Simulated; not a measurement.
# Band structure of GaSe

A single layer of GaSe with a hexagonal cell, 4.9 Å from its lowest to its highest nuclei; a = 3.742 Å in the plane. These bands were calculated with the PBE functional and spin–orbit coupling (a plane-wave cutoff of 420 eV and 12 × 12 × 1 k-points). Dots are the computed points. Zero is the top of the valence band.

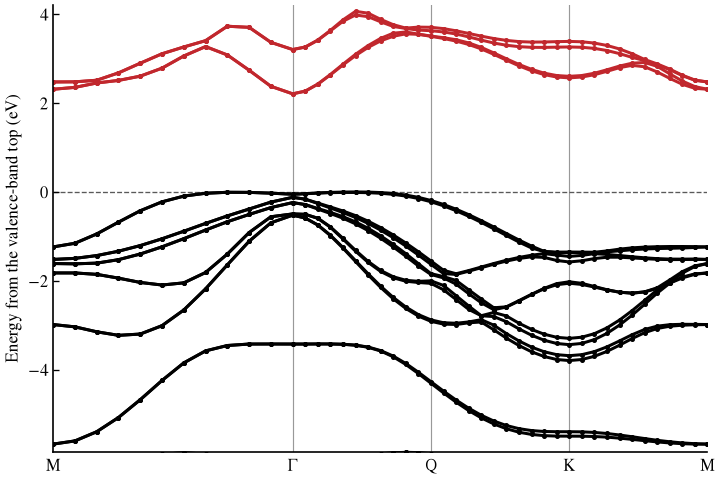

Along this path the valence-band top lies between Γ and Q (about 45 % of the way from Γ) and the conduction-band bottom at Γ. That makes an indirect gap of 2.21 eV. Vertical transitions start at 2.26 eV, at Γ. Another maximum, between Γ and M (about 27 % of the way from Γ), lies only 8 meV lower. Gaps from PBE tend to fall short of measured ones, often by a third or more.

| point | highest filled (eV) | lowest empty (eV) | difference (eV) |
| --- | --- | --- | --- |
| M | −1.24 | 2.31 | 3.55 |
| Γ | −0.05 | 2.21 | 2.26 |
| Q | −0.19 | 3.50 | 3.70 |
| K | −1.35 | 2.57 | 3.92 |

Cost of the run (SCF, fields at the nuclei and bands, PBE, spin-orbit, GaSe, 4 atoms, k-mesh 12×12×1, cutoff 420 eV): 99 s of wall time on 4 threads of Arm Neoverse V2, shared host.
